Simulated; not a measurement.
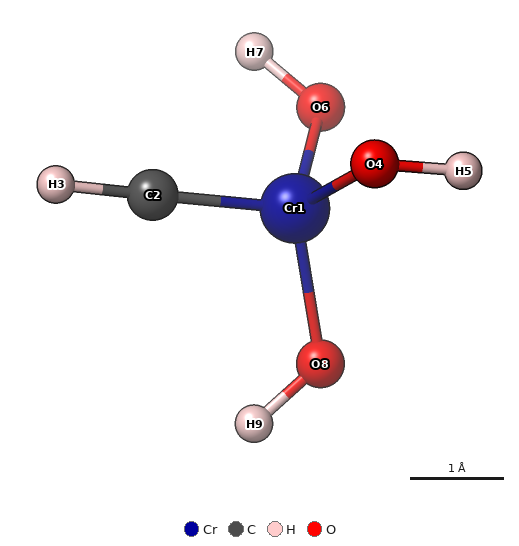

*The input geometry (ball-and-stick view, seen at a tilt; atoms are numbered from 1 in the order of the input). Sticks mark near contacts.*

Bond lengths as drawn: Cr–O 1.76 to 1.77 Å, C–Cr 1.60 Å, C–H 1.11 Å and H–O 0.97 to 0.99 Å.

# Single-point calculation of CH4CrO3

System: CH4CrO3 (Cr(CH)(OH)3).
Method: RKS wB97X-V/def2-TZVP.

The geometry comes from this level: PBE-D4/def2-SVP.

## Input file
```yaml
crystal:
  periodic: [false, false, false]
  atoms:
    - {symbol: Cr, position_ang: [0.035085, 0.006952, -0.194468]}
    - {symbol: C, position_ang: [0.001293, -0.000427, 1.409723]}
    - {symbol: H, position_ang: [0.017365, 0.002153, 2.515480]}
    - {symbol: O, position_ang: [1.744526, 0.341173, -0.531530]}
    - {symbol: H, position_ang: [1.812689, 0.355413, -1.514580]}
    - {symbol: O, position_ang: [-1.038503, 1.281711, -0.749910]}
    - {symbol: H, position_ang: [-1.452007, 1.869048, -0.090731]}
    - {symbol: O, position_ang: [-0.479626, -1.577725, -0.751251]}
    - {symbol: H, position_ang: [-0.640832, -2.278308, -0.092723]}
basis:
  gaussian: {orbitals: def2-TZVP, initial_orbitals: start.molden}
hamiltonian: {xc: {name: wB97X-V}}
scf: {omitted_lower_state_checks: [starts]}
output: {orbitals: {seedname: orbitals}}
```

Machine: 4 threads of Arm Neoverse V1, 95 GiB of memory available, shared host.

Launch command:
```bash
dft run in.yaml --threads 4 --pin off --events-out ev --progress --plain --max-ram 3916MiB
```

## The program's output
```
Functional definition: wB97X-V
  name "wB97X-V"
  cite "Mardirossian & Head-Gordon, Phys. Chem. Chem. Phys. 16, 9904 (2014) doi:10.1039/C3CP54374A"
  cite "Becke, J. Chem. Phys. 107, 8554 (1997) doi:10.1063/1.475007"
  cite "Vydrov & Van Voorhis, J. Chem. Phys. 133, 244103 (2010) doi:10.1063/1.3521275"
  parameter omega = 0.3/bohr
  parameter cx = 0.167
  parameter cx1 = 0.603
  parameter cx2 = 1.194
  parameter css0 = 0.556
  parameter css1 = -0.257
  parameter cos0 = 1.219
  parameter cos1 = -1.850
  parameter b = 6.0
  parameter c = 0.01
  exchange = spin_sum(e_x_unif_sr(omega)*poly(b97_u_x, 1 - cx, cx1, cx2)) + cx*exact_x_sr(omega) + exact_x_lr(omega)
  correlation = spin_sum(e_c_pw_same_spin*poly(b97_u_same, css0, css1))
      + integral(e_c_pw_opposite_spin*poly(b97_u_opposite, cos0, cos1)) + vv10(b, c)
these checks for a lower state are left out or cut short: starts
1280 factors; their error is unknown
297 factors; integrals over basis functions are off by at most 1.2e-5 eV
mean field evaluation 1: about -35660.5786 eV, gradient 9.7e0 eV
mean field evaluation 2: about -35660.6389 eV, gradient 1.4e-1 eV
mean field evaluation 4: about -35660.7333 eV, gradient 6.5e-4 eV
mean field -35660.73328957 eV, -1310.5077766784 hartree, gradient 2.6e-5 eV, S^2 0.000000; 0 other end points of the search recorded, 0 dependent functions left out
reference -35660.73328700 eV, -1310.5077765840 hartree; 29, 29 occupied and 164, 164 virtual orbitals, 1280 factors
Total energy: -35660.73328700 eV, -1310.5077765840 hartree
Checks for a lower state left out: starts
```

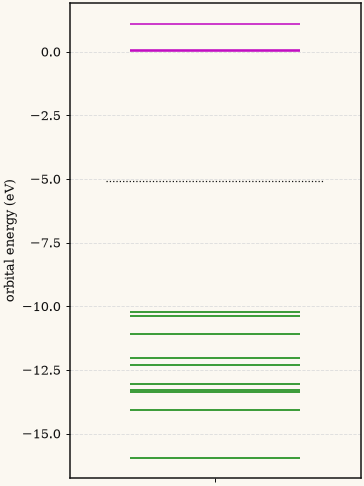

*Orbital energies near the frontier; the dotted line parts filled from empty levels, and levels within 0.02 eV of each other stand side by side.*

Highest filled −10.21 eV, lowest empty 0.03 eV, 10.24 eV apart.

## Key numbers

| quantity | value |
| --- | --- |
| outcome | converged |
| total energy | −35660.7333 eV |
| SCF solution under orbital rotations | stable |
| HOMO | −10.21 eV |
| LUMO | 0.03 eV |
| wall time | 8.5 s (CPU time 32 s) |
| peak memory | 0.58 GiB |
